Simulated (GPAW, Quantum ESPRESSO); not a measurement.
# Cl K-edge XANES of CdCl2 (R-3m), part 4 of 4

Do two independent programs agree on the Cl K edge of CdCl2 (R-3m)? The same cell and functional are run with XSpectra and with GPAW.

Quantum ESPRESSO 7.5 and GPAW 26.7.0; core-hole supercells, plane-wave PAW LDA.

So far. Step 12 (Ground state of the crystal (GPAW)): The mesh shows a gap of 3.07 eV, so the hole is first treated in a charged cell, without the excited electron. Step 13 (Spectrum without a core hole, Cl atom 2 (GPAW)): Main maxima below 24 eV (height): 1.6 eV (2.70), 6.4 eV (2.11), 11.4 eV (0.61) and 17.4 eV (1.22). 

The database entry behind the starting cell has ideal inner coordinates that were not refined, so it need not match the best structure at ambient conditions.

## Step 15: Spectrum with FCH, Cl atom 2 (GPAW)

Level of this step: X-ray absorption from dipole matrix elements to empty bands, plane-wave PAW LDA (GPAW).

The holes are 7.3 Å apart. The excited electron is left out and a uniform background balances the charge. After the field has converged, empty bands are computed with the density fixed and the dipole matrix elements are summed.

xas.py reads:

```python
import numpy as np
from ase import Atoms
from ase.parallel import parprint, paropen
from gpaw import GPAW, PW, FermiDirac, Mixer, MixerDif, setup_paths
from gpaw.test import gen
setup_paths.insert(0, '.')
gen('Cl', name='fch1s', xcname='LDA', corehole=(1, 0, 1), write_xml=True)
from gpaw.mpi import world
world.barrier()

atoms = Atoms('Cd4Cl8',
    cell=[[3.85, -2.22279854, 5.82],
     [-3.85, -2.22279854, 5.82],
     [0, -4.44559707, -5.82]],
    scaled_positions=[[0, 0, 0],
     [0.5, 0.5, 0],
     [0, 0.5, 0.5],
     [0.5, 0, 0.5],
     [0.75, 0.75, 0.25],
     [0.25, 0.25, 0.25],
     [0.75, 0.25, 0.75],
     [0.25, 0.75, 0.75],
     [0.25, 0.25, 0.75],
     [0.75, 0.75, 0.75],
     [0.25, 0.75, 0.25],
     [0.75, 0.25, 0.25]],
    pbc=True)
atoms.calc = calc = GPAW(legacy_gpaw=True, mode=PW(500, force_complex_dtype=True), xc='LDA', setups={4: 'fch1s'},
    kpts={'size': (3, 3, 3), 'gamma': True}, occupations=FermiDirac(0.02),
    charge=0, mixer=Mixer(0.1, 5, 50), maxiter=150,
    convergence={'density': 0.0001, 'eigenstates': 1e-6}, txt='scf.txt')
energy = atoms.get_potential_energy() + calc.get_reference_energy()
ef = calc.get_fermi_level()
out = dict(energy=energy, fermi=ef, forces=atoms.get_forces().tolist())
parprint(f'all-electron energy {energy:.4f} eV, Fermi level {ef:.4f} eV')
ev = np.array([[calc.get_eigenvalues(k, s) for k in range(len(calc.get_ibz_k_points()))] for s in range(calc.get_number_of_spins())])
out['homo'], out['lumo'], out['counts'] = ev[ev < ef].max(), ev[ev > ef].min(), sorted(set((ev < ef).sum((0, 2)).tolist()))
out['filled'] = (ev[:, 0] < ef).sum(1).tolist()

from ase.units import Ha
from gpaw.xas import dipole_matrix_elements
nb = int(calc.get_number_of_electrons() / 2) + 180
top, nb = nb, nb + 8 + nb // 12
nscf = calc.fixed_density(kpts={'size': (4, 4, 4), 'gamma': True}, nbands=nb,
    convergence={'bands': top, 'eigenstates': 5e-3}, maxiter=60, txt='nscf.txt')
cell = atoms.cell.array
ops = [cell.T @ U.T @ np.linalg.inv(cell.T) for U in nscf.wfs.kd.symmetry.op_scc]
filled = [52]  # bands filled in the ground state, by spin
E = np.arange(-6, 34, 0.1)
fwhm = np.interp(E, [4, 25], [0.9, 3.5])
Y, X, zero, highest = 0, 0, 1e9, 1e9
for spin in range(nscf.get_number_of_spins()):
    wfs = nscf.wfs
    mine = wfs.bd.get_slice()  # this rank's bands
    A = dipole_matrix_elements(wfs.setups[4])
    eps = np.zeros((wfs.kd.nibzkpts, nb))
    d = np.zeros((3, A.shape[1], wfs.kd.nibzkpts, nb), complex)
    for kpt in wfs.kpt_u:
        if kpt.s == spin and 4 in kpt.P_ani:
            eps[kpt.k, mine] = kpt.eps_n * Ha
            d[:, :, kpt.k, mine] = (kpt.weight * wfs.nspins / 2) ** 0.5 * np.inner(A, kpt.P_ani[4])
    world.sum(eps)
    world.sum(d)
    T = np.einsum('amkn,bmkn->abkn', d, d.conj()).real
    T = sum(np.einsum('ai,ijkn,bj->abkn', R, T, R) for R in ops) / len(ops)
    empty = np.ones_like(eps, bool) & (np.arange(nb) >= filled[spin])
    zero, highest = min(zero, eps[empty].min()), min(highest, eps[:, top - 1].min())
    lines = [(eps, T, empty)] if spin == 0 else lines + [(eps, T, empty)]
for eps, T, empty in lines:
    f = np.einsum('aakn->akn', T).reshape(3, -1)
    x = eps.ravel() - zero
    w = np.interp(x, E, fwhm) / 2.35482
    g = np.exp(-0.5 * ((E[:, None] - x) / w) ** 2) / (w * (2 * np.pi) ** 0.5)
    Y = Y + (f * empty.ravel()) @ g.T
    X = X + (f * ~empty.ravel()) @ g.T
out.update(E=E.round(2).tolist(), xas=Y.tolist(), xes=X.tolist(), zero=zero, valid=highest - zero, nk=len(eps), nb=nb)
for i in range(0, len(E), 10):
    parprint(f'{E[i]:7.2f}', *(f'{v:10.3e}' for v in Y[:, i]))
import json
with paropen('out.json', 'w') as f:
    json.dump(out, f)
```

The run is started by

```console
$ OMP_NUM_THREADS=1 mpirun -n 8 gpaw python xas.py
```

Numbers of over 12 decimals in the logs are rounded to 6 here.

Output:

```text
Input parameters:
  convergence: {density: 0.0001,
                eigenstates: 1e-06}
  kpts: {gamma: True,
         size: (3, 3, 3)}
  maxiter: 150
  mixer: {backend: pulay,
          beta: 0.1,
          method: separate,
          nmaxold: 5,
          weight: 50}
  mode: {ecut: 500.0,
         force_complex_dtype: True,
         name: pw}
  occupations: {fixmagmom: False,
                name: fermi-dirac,
                width: 0.02}
  setups: {4: fch1s}

Initialize ...

[... PAW data sets ...]

Reference energy: -705460.834702  # eV

Spin-paired calculation

[... convergence settings ...]
Symmetries present (total): 2
  [... symmetry matrices ...]

27 k-points: 3 x 3 x 3 Monkhorst-Pack grid
10 k-points in the irreducible part of the Brillouin zone
       k-points in crystal coordinates                weights
   0:     0.00000000    0.00000000    0.00000000          1/27
   1:     0.00000000    0.00000000    0.33333333          2/27
   2:     0.33333333   -0.33333333    0.00000000          2/27
   3:     0.33333333   -0.33333333    0.33333333          4/27
   4:     0.33333333    0.00000000   -0.33333333          4/27
   5:     0.33333333    0.00000000    0.00000000          4/27
   6:     0.33333333    0.00000000    0.33333333          4/27
   7:     0.33333333    0.33333333   -0.33333333          2/27
   8:     0.33333333    0.33333333    0.00000000          2/27
   9:     0.33333333    0.33333333    0.33333333          2/27

Wave functions: Plane wave expansion
  Cutoff energy: 500.000 eV
  Number of coefficients (min, max): 7557, 7614
  Pulay-stress correction: 0.000000 eV/Ang^3 (de/decut=0.000000)
  Using FFTW library
  Wavefunction extrapolation:
    Improved wavefunction reuse through dual PAW basis

Occupation numbers: Fermi-Dirac:
  width: 0.0200  # eV

Eigensolver
   Davidson(niter=2)

Densities:
  Coarse grid: 40*40*40 grid
  Fine grid: 80*80*80 grid
  Total Charge: 1.000000

Density mixing:
  Method: separate
  Backend: pulay
  Linear mixing parameter: 0.1
  old densities: 5
  Width of damping distribution: 1.1
  Damping of long wavelength oscillations: 50

[... Hamiltonian set-up ...]
Number of atoms: 12
Number of atomic orbitals: 68
Number of bands in calculation: 67
Number of valence electrons: 104
Bands to converge: occupied

... initialized

Initializing position-dependent things.

Density initialized from atomic densities
Creating initial wave functions:
  67 bands from LCAO basis set

             ClCd

         Cl        Cl

            Cl
               Cld

        Cld      ClCd

             Cl

Atomic positions and initial magnetic moments

Positions:
   0 Cd     0.000000    0.000000    0.000000    ( 0.0000,  0.0000,  0.0000)
   1 Cd     0.000000   -2.222799    5.820000    ( 0.0000,  0.0000,  0.0000)
   2 Cd    -1.925000   -3.334198    0.000000    ( 0.0000,  0.0000,  0.0000)
   3 Cd     1.925000   -3.334198    0.000000    ( 0.0000,  0.0000,  0.0000)
   4 Cl     0.000000   -4.445597    7.275000    ( 0.0000,  0.0000,  0.0000)
   5 Cl     0.000000   -2.222799    1.455000    ( 0.0000,  0.0000,  0.0000)
   6 Cl     1.925000   -5.556996    1.455000    ( 0.0000,  0.0000,  0.0000)
   7 Cl    -1.925000   -5.556996    1.455000    ( 0.0000,  0.0000,  0.0000)
   8 Cl     0.000000   -4.445597   -1.455000    ( 0.0000,  0.0000,  0.0000)
   9 Cl     0.000000   -6.668396    4.365000    ( 0.0000,  0.0000,  0.0000)
  10 Cl    -1.925000   -3.334198    4.365000    ( 0.0000,  0.0000,  0.0000)
  11 Cl     1.925000   -3.334198    4.365000    ( 0.0000,  0.0000,  0.0000)

Unit cell:
           periodic     x           y           z      points  spacing
  1. axis:    yes    3.850000   -2.222799    5.820000    40     0.1557
  2. axis:    yes   -3.850000   -2.222799    5.820000    40     0.1557
  3. axis:    yes    0.000000   -4.445597   -5.820000    40     0.1557

  Lengths:   7.323642   7.323642   7.323642
  Angles:  116.569953 116.569953  63.430047

Effective grid spacing dv^(1/3) = 0.1671

iter:   1   -55.598903
iter:   2   -54.323268   -1.43  -1.24
iter:   3   -52.293806   -1.14  -1.32
iter:   4   -52.218305   -2.34  -1.58
iter:   5   -52.200033   -2.05  -1.64
iter:   6   -52.091388   -2.65  -2.05
iter:   7   -52.084938   -3.07  -2.30
iter:   8   -52.079950c  -4.17  -2.85
iter:   9   -52.078623c  -4.38  -2.91
iter:  10   -52.078446c  -4.86  -3.13
iter:  11   -52.078442c  -6.03c -3.60
iter:  12   -52.078434c  -6.01c -3.69
iter:  13   -52.078431c  -6.32c -3.91
iter:  14   -52.078429c  -7.19c -4.10c

Converged after 14 iterations.

Dipole moment: (0.000000, -0.000000, 1.731621) |e|*Ang

Energy contributions relative to reference atoms: (reference = -705460.834702)

Kinetic:        +44.030406
Potential:      -56.129886
External:        +0.000000
XC:             -40.201307
Entropy (-ST):   -0.000000
Local:           +0.222358
SIC:             +0.000000
--------------------------
Free energy:    -52.078429
Extrapolated:   -52.078429

Showing only first 2 kpts
 Kpt  Band  Eigenvalues  Occupancy
  0    50      1.32103    2.00000
  0    51      1.34099    2.00000
  0    52      3.97402    0.00000
  0    53      5.06277    0.00000

  1    50      1.19987    2.00000
  1    51      1.33233    2.00000
  1    52      4.77327    0.00000
[...]
Fermi level: 2.56765

Gap: 2.633 eV
Transition (v -> c):
  (s=0, k=0, n=51, [0.00, 0.00, 0.00]) -> (s=0, k=0, n=52, [0.00, 0.00, 0.00])
No difference between direct/indirect transitions

Forces in eV/Ang:
  0 Cd    0.00000    0.00001    0.12457
  1 Cd    0.00000    1.42627   -0.92149
  2 Cd    1.23519   -0.71314   -0.92148
  3 Cd   -1.23519   -0.71314   -0.92148
  4 Cl    0.00000   -0.00000    1.23762
  5 Cl    0.00000   -0.05020   -0.47139
  6 Cl   -0.04351    0.02513   -0.47138
  7 Cl    0.04351    0.02513   -0.47138
  8 Cl    0.00000   -0.00001    0.49039
  9 Cl    0.00000    0.32367    0.76810
 10 Cl    0.28031   -0.16185    0.76804
 11 Cl   -0.28031   -0.16185    0.76804
Scalar-relativistic atomic LDA calculation for Cl (Chlorine, Z=17)
Core hole in 1s state (1s occupation: 1.0)
450 radial gridpoints.
|------------------------------------------------|
|------------------------------------------------|
[... the atom generator's iteration count ...]

Energy contributions:
-------------------------
Kinetic:     +356.732518
XC:           -22.239746
Potential:   -690.338691
-------------------------
Total:       -355.845919

state      eigenvalue         ekin         rmax
-----------------------------------------------
1s^1.0 :  -107.726002   141.772241        0.059
2s^2.0 :   -10.972790    23.767707        0.349
2p^6.0 :    -8.968435    23.615349        0.282
3s^2.0 :    -1.303438     4.240034        1.185
3p^5.0 :    -0.820961     3.450540        1.257
-----------------------------------------------
(units: Bohr and Hartree)

Generating PAW setup
Kinetic energy of the core from tauc = 331.998599
Cutoffs:
rc(s)=1.500
rc(p)=1.500
rc(d)=1.500
rc(vbar)=1.350
rc(comp)=1.500
rc(nct)=1.500

Kinetic energy of the core states: 330.999752
Charge: 1.0
Core electrons: 9.0
Valence electrons: 7.0
Pseudo-core charge: 0.090694
Shape function alpha=4.444
Pseudo-electron charge 7.494753
state    eigenvalue         norm
--------------------------------
3s(2) :    -1.303438     1.198160
*s    :    -0.303438
3p(5) :    -0.820961     1.001548
*p    :     0.179039
*d    :     0.000000
--------------------------------

Diagonalizing with gridspacing h=0.050

state   all-electron     PAW
-------------------------------
3s:      -1.303438    -1.304343
3p:      -0.820961    -0.822054
*d:                   -0.151956
*f:                   -0.015229
-------------------------------
all-electron energy -705512.9131 eV, Fermi level 2.5677 eV
[...]
31.00  1.840e-06  1.840e-06  2.249e-06
  32.00  1.751e-06  1.751e-06  2.121e-06
  33.00  1.718e-06  1.718e-06  1.909e-06
```

The Cl K spectrum, Cl atom 2, full core hole (charged cell) (energy from the lowest empty level; intensity scaled to a mean of 1 over the first 20 eV; polarised curves are means over the symmetry-equivalent atoms):

```csv
E (eV),isotropic,ε ⊥ c,ε ∥ c
-2.0,0.00,0.00,0.00
-0.5,0.00,0.00,0.01
1.0,1.49,1.49,1.48
2.5,0.16,0.21,0.06
4.0,0.71,0.58,0.97
5.5,1.62,2.03,0.81
7.0,1.91,1.62,2.48
8.5,0.58,0.45,0.83
10.0,0.43,0.38,0.53
11.5,0.55,0.51,0.62
13.0,0.72,0.76,0.63
14.5,0.92,0.99,0.78
16.0,1.31,1.38,1.18
17.5,1.45,1.45,1.46
19.0,1.16,1.11,1.25
20.5,1.01,1.00,1.03
22.0,1.03,1.00,1.10
23.5,1.02,0.99,1.06
25.0,1.10,1.14,1.00
26.5,1.25,1.35,1.04
28.0,1.32,1.40,1.17
29.5,1.28,1.27,1.31
31.0,1.20,1.11,1.36
```

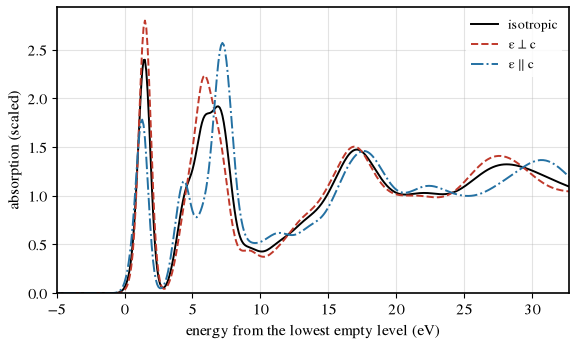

The Cl K edge, Cl atom 2, full core hole (charged cell): main maxima at 1.5, 6.9 and 17.1 eV.

Main maxima below 24 eV (height): 1.5 eV (2.40), 6.9 eV (1.92) and 17.1 eV (1.48). 

The hole costs E(hole) − E(ground) = 2821.43 eV, and the lowest empty level of the hole cell on the spectrum's mesh lies at 3.97 eV, which puts the zero at 2825.40 eV. With the free-atom term of -17.80 eV for this edge, the photon energy is 2807.60 eV.

## Step 16: Excitation energy, Cl atom 2 (GPAW)

With the excited electron kept in the cell the system stays neutral, and the energy difference is an excitation energy by itself. In a small cell that electron takes up a good share of the lowest empty band, or all of one, which shifts the value from the true onset.

Changed against the first core-hole run: core hole to XCH, with the smearing that suits a partly filled band.

scf.py reads:

```python
import numpy as np
from ase import Atoms
from ase.parallel import parprint, paropen
from gpaw import GPAW, PW, FermiDirac, Mixer, MixerDif, setup_paths
from gpaw.test import gen
setup_paths.insert(0, '.')
gen('Cl', name='fch1s', xcname='LDA', corehole=(1, 0, 1), write_xml=True)
from gpaw.mpi import world
world.barrier()

atoms = Atoms('Cd4Cl8',
    cell=[[3.85, -2.22279854, 5.82],
     [-3.85, -2.22279854, 5.82],
     [0, -4.44559707, -5.82]],
    scaled_positions=[[0, 0, 0],
     [0.5, 0.5, 0],
     [0, 0.5, 0.5],
     [0.5, 0, 0.5],
     [0.75, 0.75, 0.25],
     [0.25, 0.25, 0.25],
     [0.75, 0.25, 0.75],
     [0.25, 0.75, 0.75],
     [0.25, 0.25, 0.75],
     [0.75, 0.75, 0.75],
     [0.25, 0.75, 0.25],
     [0.75, 0.25, 0.25]],
    pbc=True)
atoms.calc = calc = GPAW(legacy_gpaw=True, mode=PW(500, force_complex_dtype=True), xc='LDA', setups={4: 'fch1s'},
    kpts={'size': (3, 3, 3), 'gamma': True}, occupations=FermiDirac(0.04),
    charge=-1, mixer=Mixer(0.1, 5, 50), maxiter=150,
    convergence={'density': 0.0001, 'eigenstates': 1e-6}, txt='scf.txt')
energy = atoms.get_potential_energy() + calc.get_reference_energy()
ef = calc.get_fermi_level()
out = dict(energy=energy, fermi=ef, forces=atoms.get_forces().tolist())
parprint(f'all-electron energy {energy:.4f} eV, Fermi level {ef:.4f} eV')
ev = np.array([[calc.get_eigenvalues(k, s) for k in range(len(calc.get_ibz_k_points()))] for s in range(calc.get_number_of_spins())])
out['homo'], out['lumo'], out['counts'] = ev[ev < ef].max(), ev[ev > ef].min(), sorted(set((ev < ef).sum((0, 2)).tolist()))
out['filled'] = (ev[:, 0] < ef).sum(1).tolist()
import json
with paropen('out.json', 'w') as f:
    json.dump(out, f)
```

The run is started by

```console
$ OMP_NUM_THREADS=1 mpirun -n 8 gpaw python scf.py
```

Output:

```text
Input parameters:
  charge: -1
  convergence: {density: 0.0001,
                eigenstates: 1e-06}
  kpts: {gamma: True,
         size: (3, 3, 3)}
  maxiter: 150
  mixer: {backend: pulay,
          beta: 0.1,
          method: separate,
          nmaxold: 5,
          weight: 50}
  mode: {ecut: 500.0,
         force_complex_dtype: True,
         name: pw}
  occupations: {fixmagmom: False,
[...]
3s(2) :    -1.303438     1.198160
*s    :    -0.303438
3p(5) :    -0.820961     1.001548
*p    :     0.179039
*d    :     0.000000
--------------------------------

Diagonalizing with gridspacing h=0.050

state   all-electron     PAW
-------------------------------
3s:      -1.303438    -1.304343
3p:      -0.820961    -0.822054
*d:                   -0.151956
*f:                   -0.015229
-------------------------------
all-electron energy -705508.0989 eV, Fermi level 5.0809 eV
[key lines of the parts left out:]
Converged after 14 iterations.
Dipole moment: (0.000000, -0.000001, 1.431693) |e|*Ang
Free energy:    -47.271821
Fermi level: 5.08090
```

The total-energy difference is 2826.24 eV. With the free-atom term of -17.80 eV for this edge, the photon energy is 2808.44 eV.

## Step 17: The two programs side by side

The line shapes differ (Lorentzian half width 0.4 eV up to 4 eV, rising linearly to 1.75 eV at 25 eV (not a setting of the program: the run's 0.4 eV curve was folded afterwards with a further Lorentzian above 4 eV), against Gaussian full width 0.9 eV up to 4 eV, rising linearly to 3.5 eV at 25 eV), so both get a further Gaussian of 1.5 eV full width before they are compared; the Lorentzian tails remain.

```csv
E (eV),XSpectra,GPAW
-2.00,0.08,0.00
-1.25,0.12,0.01
-0.50,0.22,0.08
0.25,0.53,0.47
1.00,1.04,1.21
1.75,1.13,1.30
2.50,0.74,0.62
3.25,0.60,0.37
4.00,0.84,0.70
4.75,1.17,1.15
5.50,1.45,1.55
6.25,1.58,1.77
7.00,1.51,1.69
7.75,1.20,1.24
8.50,0.87,0.75
9.25,0.69,0.51
10.00,0.63,0.46
10.75,0.63,0.48
11.50,0.67,0.55
12.25,0.72,0.63
13.00,0.78,0.72
13.75,0.86,0.82
14.50,0.95,0.94
15.25,1.06,1.11
16.00,1.17,1.29
16.75,1.26,1.41
17.50,1.27,1.41
18.25,1.23,1.30
19.00,1.15,1.17
19.75,1.09,1.07
20.50,1.05,1.03
21.25,1.04,1.02
22.00,1.04,1.03
22.75,1.03,1.02
23.50,1.02,1.03
24.25,1.03,1.05
25.00,1.06,1.10
25.75,1.09,1.17
26.50,1.13,1.24
27.25,1.16,1.29
28.00,1.19,1.31
28.75,1.20,1.31
29.50,1.19,1.28
30.25,1.17,1.24
31.00,1.14,1.20
31.75,1.11,1.16
```

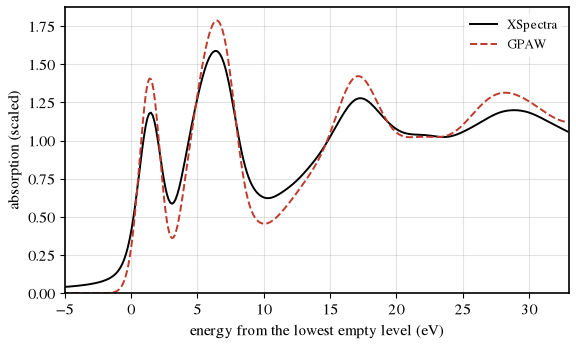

XSpectra and GPAW after a common extra broadening.

```csv
,XSpectra,GPAW
k mesh of the spectrum,4×4×4,4×4×4
cutoff (eV),694,500
"highest intensity below 16 eV after the common broadening, eV (height)",6.4 (1.59),6.5 (1.79)
"zero, corrected photon energy (eV)",2808.2,2807.6
"core time, hole field and spectrum",15 min,-
```

## Step 18: What the core hole does

XSpectra's curves. Both curves are counted from their own zero, so only the shift of weight within the empty states shows.

```csv
E (eV),no hole,FCH
-2.0,0.06,0.06
-1.0,0.09,0.09
0.0,0.23,0.23
1.0,1.02,1.13
2.0,1.29,0.97
3.0,0.41,0.34
4.0,0.76,0.73
5.0,1.12,1.17
6.0,1.84,1.73
7.0,1.87,1.81
8.0,1.20,0.94
9.0,0.86,0.63
10.0,0.59,0.50
11.0,0.69,0.59
12.0,0.65,0.63
13.0,0.60,0.72
14.0,0.65,0.81
15.0,0.85,1.10
16.0,0.99,1.19
17.0,1.34,1.59
18.0,1.23,1.41
19.0,1.21,1.23
20.0,0.99,1.01
21.0,0.84,1.03
22.0,1.10,1.14
23.0,1.00,1.07
24.0,0.86,0.92
25.0,0.92,1.22
26.0,1.02,1.16
27.0,1.00,1.28
28.0,1.17,1.50
29.0,1.27,1.28
30.0,1.39,1.54
31.0,1.14,1.15
32.0,1.25,1.24
```

With each curve scaled to its own mean, the area from −2 to 6 eV with the hole is 5.8 against 6.0, and the centre of weight from −1 to 20 eV moves by +0.5 eV (first and strongest maxima below 20 eV: 1.5 eV (2.05), 6.2 eV (1.91) and 7.3 eV (1.93) without the hole, 1.5 eV (1.83), 5.9 eV (1.75) and 7.0 eV (1.82) with it); the shape changes all the same, by 15 % r.m.s.

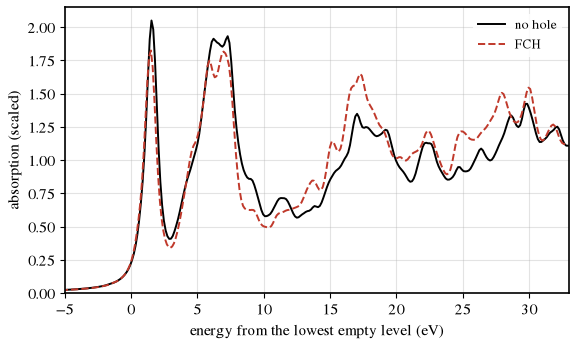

The Cl K edge with and without the core hole, each from its own zero; the highest intensity below 16 eV lies at 1.5 eV with the hole.

## Step 19: What came out

| Item | Value |
| --- | --- |
| absorber and edge | Cl K, atom 2 of the ground-state input (counted from 1) |
| surroundings | 3 Cd at 2.66 Å (pyramidal, site symmetry 3m) |
| highest intensity below 16 eV (XSpectra, narrow line) | 1.5 eV above the zero, height 1.83 |
| photon energy of the zero, with the added terms | 2808.2 eV (raw 2826.0 eV; LDA puts this hole about 10 eV below PBE, itself good to a few eV) |

In words: The two programs agree on the overall shape: 15 % r.m.s. remains over the first 14 eV after a relative shift of 0.0 eV, and their photon-energy zeros differ by 0.6 eV. What differs may come from the PAW partial waves, meshes, cutoffs and line shapes. In XSpectra the Cl K edge of atom 2, with 3 Cd at 2.66 Å (pyramidal, site symmetry 3m), has its highest intensity of the first 16 eV at 1.5 eV above the zero, near 2810 eV in photon energy (LDA puts this hole about 10 eV below PBE, itself good to a few eV), 1.8 times the mean level of the first 20 eV (Lorentzian half width 0.4 eV). In XSpectra: With each curve scaled to its own mean, the area from −2 to 6 eV with the hole is 5.8 against 6.0, and the centre of weight from −1 to 20 eV moves by +0.5 eV (first and strongest maxima below 20 eV: 1.5 eV (2.05), 6.2 eV (1.91) and 7.3 eV (1.93) without the hole, 1.5 eV (1.83), 5.9 eV (1.75) and 7.0 eV (1.82) with it); the shape changes all the same, by 15 % r.m.s. In GPAW: With each curve scaled to its own mean, the area from −2 to 6 eV with the hole is 5.8 against 6.1, and the centre of weight from −1 to 20 eV moves by +0.6 eV (first and strongest maxima below 20 eV: 1.6 eV (2.70), 6.4 eV (2.11) and 17.4 eV (1.22) without the hole, 1.5 eV (2.40), 6.9 eV (1.92) and 17.1 eV (1.48) with it); the shape changes all the same, by 16 % r.m.s. In XSpectra the neutral-cell energy lies +0.8 eV from the charged-cell zero, a gap made of the charged-cell error and of where the added electron settles. In GPAW the neutral-cell energy lies +0.8 eV from the charged-cell zero, a gap made of the charged-cell error and of where the added electron settles. In XSpectra, at the Cl K edge of atom 2 polarisation matters most near 7.5 eV, where the curves differ by 1.1 on this scale. Lifetime broadening is put in by hand, and intensities beyond about 20 eV depend on it and on the partial waves. The structure is a published determination, not relaxed.

[Banner, clock and machine lines of the logs are left out without a mark of their own.]

[Logs are printed without paths, hosts, clocks, repeated set-up lines and the standing remarks that a program may print on its own settings, such as how far it seeks lower states.]

[Hosts, paths, dates, database ids (printed as entryN), source tags and the programs' standing remarks are cut or masked in the printed files.]

[Lists of maxima count a maximum above −3 eV only where it reaches 4 % of the highest in the window and stands out from its surroundings by 2 % of it (1.5 % where it reaches 55 %); shoulders and weaker maxima are passed over, and of the rest the first, up to two pre-edge ones and the few strongest are named.]
